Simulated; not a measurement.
**Ethylmethylamine (C₃H₉N): single points with varied inputs**

How do the results and run time of ethylmethylamine (C₃H₉N) respond when the settings are drawn wide?

The runs use an electronic-structure code, Gaussian basis; the settings change from run to run.

## 1. The relaxed structure

The geometry comes from an earlier relaxation with PBE0-D4 in a triple-zeta def2 set; it is a stationary point, not always the lowest conformer.

SMILES `CCNC`, 13 atoms, charge 0, spin multiplicity 1.

Atoms are counted from 1 here; the program's logs count them from 0.

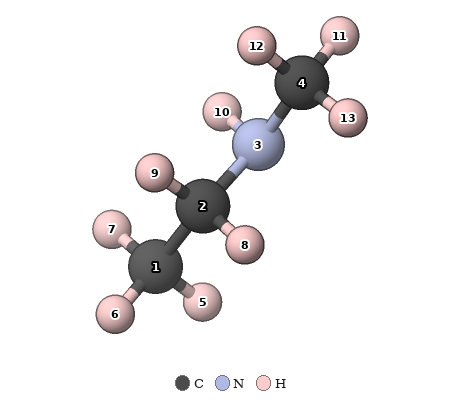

The geometry (carbon dark grey, nitrogen light blue, hydrogen pink); atoms are numbered from 1 in the order of the file.

## 2. BLYP/def2-mTZVP

Options: a grid of angular degree 23, D3(BJ) dispersion.

in.yaml reads:

```yaml
crystal:
  periodic: [false, false, false]
  atoms:
    - {symbol: C, position_ang: [-0.841052, 1.636252, -0.284561]}
    - {symbol: C, position_ang: [-0.568745, 0.234007, 0.215530]}
    - {symbol: N, position_ang: [0.611627, -0.324371, -0.408291]}
    - {symbol: C, position_ang: [0.946269, -1.640403, 0.084497]}
    - {symbol: H, position_ang: [-0.957028, 1.640821, -1.370218]}
    - {symbol: H, position_ang: [-1.749716, 2.041991, 0.164966]}
    - {symbol: H, position_ang: [-0.017493, 2.310761, -0.030641]}
    - {symbol: H, position_ang: [-1.415543, -0.417319, -0.030447]}
    - {symbol: H, position_ang: [-0.497152, 0.238976, 1.319116]}
    - {symbol: H, position_ang: [1.393536, 0.304487, -0.270270]}
    - {symbol: H, position_ang: [1.873446, -1.986162, -0.376826]}
    - {symbol: H, position_ang: [1.064382, -1.693476, 1.180461]}
    - {symbol: H, position_ang: [0.157469, -2.345575, -0.193317]}
basis:
  gaussian: {orbitals: def2-mTZVP, final_grid: {core_spheres: 8, valence_spheres: 7, degree: 23}}
hamiltonian: {xc: {name: BLYP}, dispersion: d3bj}
output: {forces: true}
```

Started as:

```console
$ dft run in.yaml --threads 2 --pin off --events-out ev --progress --plain --max-ram 32768MiB --backend cpu
```

What it wrote (excerpt; [...] marks lines left out):

```text
Functional definition: BLYP
  name "BLYP"
  cite "Becke, Phys. Rev. A 38, 3098 (1988) doi:10.1103/PhysRevA.38.3098"
  cite "Lee, Yang & Parr, Phys. Rev. B 37, 785 (1988) doi:10.1103/PhysRevB.37.785"
[...]
1086 factors; their error is unknown
[...]
mean field -4746.35178027 eV, -174.4252107320 hartree, gradient 2.8e-5 eV, S^2 0.000000; 0 other end points of the search recorded, 0 dependent functions left out
[...]
reference -4746.35203679 eV, -174.4252201591 hartree; 17, 17 occupied and 86, 86 virtual orbitals, 1086 factors
Total energy: -4746.79258382 eV, -174.4414099639 hartree
Atom 0 at    -0.841052     1.636252    -0.284561 Å, force    -0.086879     0.226679    -0.080203 eV/Å
Atom 1 at    -0.568745     0.234007     0.215530 Å, force    -0.324107    -0.004066     0.186160 eV/Å
Atom 2 at     0.611627    -0.324371    -0.408291 Å, force     0.012534     0.015514    -0.573216 eV/Å
Atom 3 at     0.946269    -1.640403     0.084497 Å, force     0.140736    -0.429859     0.084830 eV/Å
Atom 4 at    -0.957028     1.640821    -1.370218 Å, force    -0.025761     0.023465    -0.187358 eV/Å
Atom 5 at    -1.749716     2.041991     0.164966 Å, force    -0.165890     0.095827     0.075498 eV/Å
Atom 6 at    -0.017493     2.310761    -0.030641 Å, force     0.138676     0.143221     0.043485 eV/Å
Atom 7 at    -1.415543    -0.417319    -0.030447 Å, force    -0.164487    -0.104350    -0.017737 eV/Å
Atom 8 at    -0.497152     0.238976     1.319116 Å, force    -0.015124     0.003772     0.260871 eV/Å
Atom 9 at     1.393536     0.304487    -0.270270 Å, force     0.407688     0.314671     0.058663 eV/Å
Atom 10 at     1.873446    -1.986162    -0.376826 Å, force     0.167606    -0.083175    -0.074200 eV/Å
Atom 11 at     1.064382    -1.693476     1.180461 Å, force     0.036698    -0.057838     0.256783 eV/Å
Atom 12 at     0.157469    -2.345575    -0.193317 Å, force    -0.121690    -0.143861    -0.033576 eV/Å
Dipole moment:     0.067658     0.044180     0.172901 e Å
```

It took 1.5 s on 2 threads, shared host.

Largest force 0.574 eV/Å, dipole 0.92 D.

## 3. wB97X-V/cc-pVTZ-DK

This run has charge -1, multiplicity 2, atoms shaken by 0.03 Å.

in.yaml reads:

```yaml
crystal:
  periodic: [false, false, false]
  atoms:
    - {symbol: C, position_ang: [-0.864567, 1.619182, -0.298929]}
    - {symbol: C, position_ang: [-0.588411, 0.230006, 0.261103]}
    - {symbol: N, position_ang: [0.570864, -0.299172, -0.390523]}
    - {symbol: C, position_ang: [0.933395, -1.669328, 0.082895]}
    - {symbol: H, position_ang: [-0.972849, 1.672637, -1.334598]}
    - {symbol: H, position_ang: [-1.785184, 2.053920, 0.205682]}
    - {symbol: H, position_ang: [-0.082889, 2.339793, -0.021824]}
    - {symbol: H, position_ang: [-1.434993, -0.417891, -0.089249]}
    - {symbol: H, position_ang: [-0.539365, 0.193567, 1.323721]}
    - {symbol: H, position_ang: [1.373230, 0.333778, -0.272072]}
    - {symbol: H, position_ang: [1.872636, -2.017392, -0.372723]}
    - {symbol: H, position_ang: [1.098737, -1.719616, 1.225716]}
    - {symbol: H, position_ang: [0.166068, -2.362810, -0.258839]}
basis:
  gaussian: {orbitals: cc-pVTZ-DK}
total_charge: -1
magnetization: {spin_polarized: true, initial_magnetization: 1}
hamiltonian: {xc: {name: wB97X-V}}
```

Launched as before.

What it wrote (excerpt; [...] marks lines left out):

```text
Functional definition: wB97X-V
  name "wB97X-V"
  cite "Mardirossian & Head-Gordon, Phys. Chem. Chem. Phys. 16, 9904 (2014) doi:10.1039/C3CP54374A"
  cite "Becke, J. Chem. Phys. 107, 8554 (1997) doi:10.1063/1.475007"
  cite "Vydrov & Van Voorhis, J. Chem. Phys. 133, 244103 (2010) doi:10.1063/1.3521275"
[...]
      + integral(e_c_pw_opposite_spin*poly(b97_u_opposite, cos0, cos1)) + vv10(b, c)
1213 factors; their error is unknown
333 factors; integrals over basis functions are off by at most 1.0e-5 eV
[...]
mean field -4746.67138479 eV, -174.4369559817 hartree, gradient 2.1e-5 eV, S^2 0.750881; 6 other end points of the search recorded, 0 dependent functions left out
reference -4746.67138618 eV, -174.4369560328 hartree; 18, 17 occupied and 228, 229 virtual orbitals, 1213 factors
Total energy: -4746.67138618 eV, -174.4369560328 hartree
Relativity: scalar
```

It took 69 s on 2 threads, shared host; peak memory 1.2 GiB.

⟨S²⟩ 0.751.

## 4. BCCD(T)/pcseg-2

Set apart from the defaults: a point charge of 1.00 e beside it, relativity set to scalar, correlated electrons set to outside_noble_gas, high accuracy.

in.yaml reads:

```yaml
crystal:
  periodic: [false, false, false]
  atoms:
    - {symbol: C, position_ang: [-0.841052, 1.636252, -0.284561]}
    - {symbol: C, position_ang: [-0.568745, 0.234007, 0.215530]}
    - {symbol: N, position_ang: [0.611627, -0.324371, -0.408291]}
    - {symbol: C, position_ang: [0.946269, -1.640403, 0.084497]}
    - {symbol: H, position_ang: [-0.957028, 1.640821, -1.370218]}
    - {symbol: H, position_ang: [-1.749716, 2.041991, 0.164966]}
    - {symbol: H, position_ang: [-0.017493, 2.310761, -0.030641]}
    - {symbol: H, position_ang: [-1.415543, -0.417319, -0.030447]}
    - {symbol: H, position_ang: [-0.497152, 0.238976, 1.319116]}
    - {symbol: H, position_ang: [1.393536, 0.304487, -0.270270]}
    - {symbol: H, position_ang: [1.873446, -1.986162, -0.376826]}
    - {symbol: H, position_ang: [1.064382, -1.693476, 1.180461]}
    - {symbol: H, position_ang: [0.157469, -2.345575, -0.193317]}
basis:
  gaussian: {orbitals: pcseg-2, point_charges: [{charge: 1.00, position_ang: [5.836, 0.842, 0.618]}]}
hamiltonian: {xc: {name: HF}, pseudopotentials: {relativity: scalar}}
correlation: {method: bccd_t, electrons: outside_noble_gas}
accuracy: high
```

Started as:

```console
$ dft run in.yaml --threads 2 --pin off --events-out ev --progress --plain --max-ram 32768MiB --backend cuda --devices 0, --max-vram 18GiB
```

What it wrote (excerpt; [...] marks lines left out):

```text
Functional definition: HF
  name "HF"
  cite "Fock, Z. Phys. 61, 126 (1930) doi:10.1007/BF01340294"
  parent pbe
[...]
4647 factors; integrals over basis functions are off by at most 2.6e-8 eV
[...]
mean field -4718.71791548 eV, -173.4096849319 hartree, gradient 2.0e-8 eV, S^2 0.000000; 0 other end points of the search recorded, 0 dependent functions left out
4 core orbitals not correlated: weight in the atoms' cores, before any rotation towards them, 1.000 or more for the frozen orbitals, at most 0.000 for the correlated occupied ones
reference -4718.71791548 eV, -173.4096849319 hartree; 13, 13 occupied and 229, 229 virtual orbitals, 4647 factors
second order -20.24425375 eV of doubles, -0.00000000 eV of singles
cycle   1  -20.92213568 eV  change   -6.8e-1 eV  update   8.3e-2
[...]
cycle  21  -21.44363503 eV  change    1.4e-9 eV  update   1.0e-9
perturbative correction -0.81158674 eV, -0.0298252625 hartree
Total energy: -4740.97313725 eV, -174.2275492468 hartree
Relativity: scalar
```

Wall time 23 s (1 × H100 (card shared with other runs) with 2 threads, shared host); peak host memory 1.1 GiB.

## 5. B97M-V/aug-cc-pVDZ

This run has finite nuclei, a point charge of 1.00 e beside it.

in.yaml, as its differences from that of step 4:

```diff
@@ -17,5 +17,4 @@
 basis:
-  gaussian: {orbitals: pcseg-2, point_charges: [{charge: 1.00, position_ang: [5.836, 0.842, 0.618]}]}
-hamiltonian: {xc: {name: HF}, pseudopotentials: {relativity: scalar}}
-correlation: {method: bccd_t, electrons: outside_noble_gas}
-accuracy: high
+  gaussian: {orbitals: aug-cc-pVDZ, nuclear_model: gaussian, point_charges: [{charge: 1.00, position_ang: [6.223, -0.066, 0.981]}]}
+hamiltonian: {xc: {name: B97M-V}}
+output: {forces: true}
```

Started as:

```console
$ dft run in.yaml --threads 2 --pin off --events-out ev --progress --plain --max-ram 32768MiB --backend cpu
```

What it wrote (excerpt; [...] marks lines left out):

```text
Functional definition: B97M-V
  name "B97M-V"
  cite "Mardirossian & Head-Gordon, J. Chem. Phys. 142, 074111 (2015) doi:10.1063/1.4907719"
  cite "Becke, J. Chem. Phys. 107, 8554 (1997) doi:10.1063/1.475007"
  cite "Vydrov & Van Voorhis, J. Chem. Phys. 133, 244103 (2010) doi:10.1063/1.3521275"
  # Of w^i u^j: cxij and so on, Table III.
[...]
  gx(w, u) = cx00 + cx01*u + cx02*u^2 + (cx10 + cx11*u)*w
  gss(w, u) = css00 + css02*u^2 + css10*w + (css32*w^3 + css42*w^4)*u^2
  gos(w, u) = cos00 + cos01*u + cos03*u^3 + cos10*w + cos32*w^3*u^2
[...]
      + integral(e_c_pw_mod_opposite_spin*gos(b97_w_opposite, b97_u_opposite)) + vv10(b, c)
1522 factors; their error is unknown
[...]
mean field -4748.03502972 eV, -174.4870690086 hartree, gradient 8.4e-6 eV, S^2 0.000000; 0 other end points of the search recorded, 0 dependent functions left out
[...]
Atom 3 at     0.946269    -1.640403     0.084497 Å, force    -0.020192    -0.013321     0.072691 eV/Å
Atom 4 at    -0.957028     1.640821    -1.370218 Å, force    -0.017867     0.014035    -0.039178 eV/Å
Atom 5 at    -1.749716     2.041991     0.164966 Å, force     0.000997     0.003594     0.004639 eV/Å
Atom 6 at    -0.017493     2.310761    -0.030641 Å, force     0.051280     0.060687     0.023802 eV/Å
Atom 7 at    -1.415543    -0.417319    -0.030447 Å, force     0.019487    -0.042053    -0.017032 eV/Å
Atom 8 at    -0.497152     0.238976     1.319116 Å, force     0.006586    -0.023995     0.061981 eV/Å
Atom 9 at     1.393536     0.304487    -0.270270 Å, force    -0.004162     0.084864     0.074411 eV/Å
Atom 10 at     1.873446    -1.986162    -0.376826 Å, force     0.063050    -0.064045    -0.086595 eV/Å
Atom 11 at     1.064382    -1.693476     1.180461 Å, force    -0.022825    -0.029208     0.122708 eV/Å
Atom 12 at     0.157469    -2.345575    -0.193317 Å, force     0.019312     0.000457     0.006061 eV/Å
Dipole moment:    -0.124323     0.057835     0.137640 e Å
```

Wall time 14 s (2 threads, shared host); peak memory 0.31 GiB.

Largest force 0.344 eV/Å, dipole 0.93 D.

## 6. B2GP-PLYP/6-31G*

Options: atoms shaken by 0.03 Å.

in.yaml reads:

```yaml
crystal:
  periodic: [false, false, false]
  atoms:
    - {symbol: C, position_ang: [-0.856483, 1.658572, -0.269234]}
    - {symbol: C, position_ang: [-0.575793, 0.299183, 0.219598]}
    - {symbol: N, position_ang: [0.593762, -0.290724, -0.387070]}
    - {symbol: C, position_ang: [0.973823, -1.669282, 0.083111]}
    - {symbol: H, position_ang: [-0.949636, 1.592593, -1.334343]}
    - {symbol: H, position_ang: [-1.731617, 2.061845, 0.210716]}
    - {symbol: H, position_ang: [-0.013528, 2.295054, -0.095793]}
    - {symbol: H, position_ang: [-1.431379, -0.430801, -0.049009]}
    - {symbol: H, position_ang: [-0.500684, 0.248454, 1.307718]}
    - {symbol: H, position_ang: [1.390393, 0.290227, -0.247969]}
    - {symbol: H, position_ang: [1.916694, -2.002703, -0.375657]}
    - {symbol: H, position_ang: [1.031267, -1.685691, 1.143442]}
    - {symbol: H, position_ang: [0.124000, -2.321213, -0.214406]}
basis:
  gaussian: {orbitals: "6-31G*"}
hamiltonian: {xc: {name: B2GP-PLYP}}
```

The command is unchanged.

What it wrote (excerpt; [...] marks lines left out):

```text
Functional definition: B2GP-PLYP
  name "B2GP-PLYP"
  cite "Karton, Tarnopolsky, Lamère, Schatz & Martin, J. Phys. Chem. A 112, 12868 (2008) doi:10.1021/jp801805p"
  cite "Becke, Phys. Rev. A 38, 3098 (1988) doi:10.1103/PhysRevA.38.3098"
  cite "Lee, Yang & Parr, Phys. Rev. B 37, 785 (1988) doi:10.1103/PhysRevB.37.785"
[...]
861 factors; integrals over basis functions are off by at most 6.7e-4 eV
[...]
mean field -4733.58248370 eV, -173.9559477385 hartree, gradient 2.2e-6 eV, S^2 0.000000; 0 other end points of the search recorded, 0 dependent functions left out
4 core orbitals not correlated: weight in the atoms' cores, before any rotation towards them, 1.000 or more for the frozen orbitals, at most 0.000 for the correlated occupied ones
reference -4733.58257339 eV, -173.9559510345 hartree; 13, 13 occupied and 61, 61 virtual orbitals, 861 factors
second order -17.50403636 eV of doubles, -0.00000000 eV of singles
Total energy: -4739.88402648 eV, -174.1875251643 hartree
```

Wall time 2 s (2 threads, shared host).

[end of part 1 of 2]

Hardware for the timed runs behind this: 2 threads (processor not recorded), plus one NVIDIA H100 GPU for one of the runs. Some GPUs were shared with other jobs. The program was a development build.
